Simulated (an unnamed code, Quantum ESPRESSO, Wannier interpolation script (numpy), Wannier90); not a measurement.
# NaTiS2: anomalous Hall and Nernst conductivities from Wannier functions, part 4 of 4

Wanted: a Wannier model of NaTiS2 with spin–orbit coupling, checked against the run, and its Hall response.

Quantum ESPRESSO and Wannier90; PBEsol, plane waves, spinors with spin–orbit coupling; Wannier interpolation.

So far. Step 10 (Sums over the zone): On the meshes from coarse to fine the spin Hall component z:xy at 300 K reads 25, -30 and -30 (hbar/e) S/cm. The last step changes it by under 1 %.

### 11. Spin Hall conductivity by postw90

Level of this step: PBEsol plane-wave DFT on spinors with spin-orbit coupling, PseudoDojo norm-conserving fully relativistic potentials; Wannier interpolation, rigid bands, intrinsic parts; majority spin along the axis (Wannier90).

postw90 gives one component by its own formula, as a check of size and sign.

The input, w.win:

```
(the same file with)
berry = true
berry_task = shc
shc_method = qiao
berry_kmesh = 24 24 24
shc_alpha = 3
shc_beta = 1
shc_gamma = 2
kubo_adpt_smr = false
kubo_smr_fixed_en_width = 0.05
fermi_energy_min = 8.0153
fermi_energy_max = 10.0153
fermi_energy_step = 0.1
```

On the command line:

```bash
$ OMP_NUM_THREADS=1 mpirun -n 4 postw90.x w > shc.out
```

What it wrote:

```text
[excerpt: banners, tables of k-points and intermediate centres left out]
                                    SYSTEM
                                    ------
                              Lattice Vectors (Ang)
                    a_1     1.734500   1.001414   6.860000
                    a_2    -1.734500   1.001414   6.860000
                    a_3     0.000000  -2.002828   6.860000
                   Unit Cell Volume:      71.49297  (Ang^3)
                        Reciprocal-Space Vectors (Ang^-1)
                    b_1     1.811238   1.045719   0.305305
                    b_2    -1.811238   1.045719   0.305305
                    b_3    -0.000000  -2.091438   0.305305
 *----------------------------------------------------------------------------*
 |   Site       Fractional Coordinate          Cartesian Coordinate (Ang)     |
 +----------------------------------------------------------------------------+
 | na   1   0.50000   0.50000   0.50000   |    0.00000   0.00000  10.29000    |
 | ti   1   0.00000   0.00000   0.00000   |    0.00000   0.00000   0.00000    |
 | s    1   0.27400   0.27400   0.27400   |    0.00000  -0.00000   5.63892    |
 | s    2   0.72600   0.72600   0.72600   |    0.00000  -0.00000  14.94108    |
 *----------------------------------------------------------------------------*
 *-------------------------------- POSTW90 -----------------------------------*
 |  Number of Wannier Functions               :                28             |
 |  Number of electrons per state             :                 1             |
 |  Scissor shift applied to conduction bands :             0.000             |
 |  Number of valence bands                   :       not defined             |
 |  Fermi energy     :      21 steps from    8.015 to   10.015 eV             |
[... cut ...]
 | Completeness relation is fully satisfied [Eq. (B1), PRB 56, 12847 (1997)]  |
 +----------------------------------------------------------------------------+
 |                  b_k Vectors (Ang^-1) and Weights (Ang^2)                  |
 |                  ----------------------------------------                  |
 |            No.         b_k(x)      b_k(y)      b_k(z)        w_b           |
 |            ---        --------------------------------     --------        |
 +----------------------------------------------------------------------------+
 |                           b_k Directions (Ang^-1)                          |
 |                           -----------------------                          |
 |            No.           x           y           z                         |
 |            ---        --------------------------------                     |
 +----------------------------------------------------------------------------+
 Reading restart information from file w.chk :
 written on   at 20:26:15 ... done
 Reading overlaps from w.mmn in get_AA_R
 Computed and read Wannier centres different. This can happen for guiding_centres=T
 Reading spin matrices from w.spn in get_SS_R : Created
 Reading spin matrices from w.spn in get_SHC_R : Created
 Reading overlaps from w.mmn in get_SHC_R
 Properties calculated in module  b e r r y
   * Spin Hall Conductivity
     Qiao's SHC (Phys.Rev.B 98.214402)
     Fermi energy scan
 Calculation started
 Interpolation grid: 24 24 24
 Using fixed smearing
       fixed smearing width    0.050 eV
 Output data files related to Spin Hall conductivity:
   * w-shc-fermiscan.dat
 All done: postw90 exiting
```

The component asked for, y:zx, has its spin off the axis of the moments.

T = 0 K, mesh [24, 24, 24]. The spin Hall conductivity, y:zx by shift of the Fermi energy, zero at the Fermi energy typed for the model:

```
shift of the Fermi energy (eV)  spin Hall conductivity, y:zx ((hbar/e) S/cm)
                        -1.000                                         -12.2
                        -0.900                                         -12.2
                        -0.800                                           -12
                        -0.700                                         -11.4
                        -0.600                                         -10.3
                        -0.500                                          -9.5
                        -0.400                                          -8.9
                        -0.300                                            -9
                        -0.200                                          -9.6
                        -0.100                                           8.3
                         0.000                                           1.9
                         0.100                                         -15.4
                         0.200                                         -74.5
                         0.300                                          -5.3
                         0.400                                          36.6
                         0.500                                         -38.5
                         0.600                                            -8
                         0.700                                          -5.5
                         0.800                                          -3.3
                         0.900                                          77.7
                         1.000                                          98.7
```

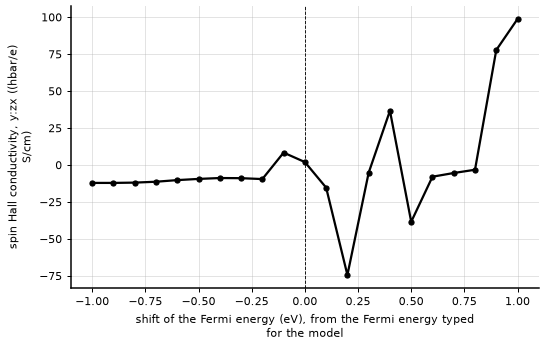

Spin Hall conductivity, y:zx against shift of the Fermi energy.

The scan is centred on the Fermi energy typed for the model. At zero temperature and on this coarse mesh it is a rough check: at zero shift it gives 1.9, and the dense sum at 300 K gave -23.2 for this component. The two also damp close pairs of states differently (0.05 and 0.02 eV), which matters where spin–orbit splittings are that small.

### 12. Summary of results

| Quantity | Value |
| --- | --- |
| state | ferromagnetic |
| anomalous Hall conductivity at 300 K (yz, zx, xy) | 0, 0, 53 S/cm |
| anomalous Nernst conductivity at 300 K | 0, 0, 0.36 A/(m K), in doubt |
| spin Hall conductivity z:xy (spin:current,field) at 300 K | -30 (hbar/e) S/cm |
| Wannier functions | 28, miss along the path 41 meV r.m.s. near the Fermi energy |

What this shows: At 300 K the intrinsic Hall conductivity along the spin axis is 53 S/cm (in doubt, see below). The spin Hall conductivity z:xy is -30 (hbar/e) S/cm (in doubt, see below). Within ±1.0 eV this spin Hall component is largest in size, about -101, with the Fermi energy shifted by 0.80 eV; away from zero shift the mesh wasn't checked. In doubt: the Hall value (not converged in the mesh), the Nernst value (not checked against a second model) and the spin Hall value (the coarsest mesh lies far off, so two meshes alone agree; on the coarsest mesh the averaging over the point group removed a part that isn't small against it). A shift of the Fermi energy by ±0.1 eV moves the largest component between 21.8 and 65.2 S/cm, so doping, disorder or another functional can change it much. The curvature is concentrated in small spots (up to 1008 Å² on the map), which is why the sums need dense meshes. The search found 17 touching points with a Chern number within 0.2 eV of the Fermi energy; their charges sum to +1, so the list is not whole. In the results only the spin Hall component with the spin along the moments is given; where spin–orbit splittings are small, it also hangs on the damping of close pairs (0.02 eV here). Only the intrinsic part is computed; wherever there are carriers, scattering adds side-jump and skew parts of either sign. The typed magnetic state was kept; it was not shown to be the lowest, and a real sample may order otherwise.

[Logs and program files are shortened in this print: banners, set-up blocks, solver, clock and traceback lines can be left out without a mark of their own.]

[Logs are printed without paths, hosts, clocks, repeated set-up lines and the standing remarks that a program may print on its own settings, such as how far it seeks lower states.]

[Hosts, paths, dates, database ids (printed as entryN), source tags and the programs' standing remarks are cut or masked in the printed files.]

[Where a cell is said to come from a database of computed structures, the database is the Materials Project.]

[Lattice constants of own cells that a recipe calls measured were typed without a cited source.]

[This study's Quantum ESPRESSO runs used version 7.5.]
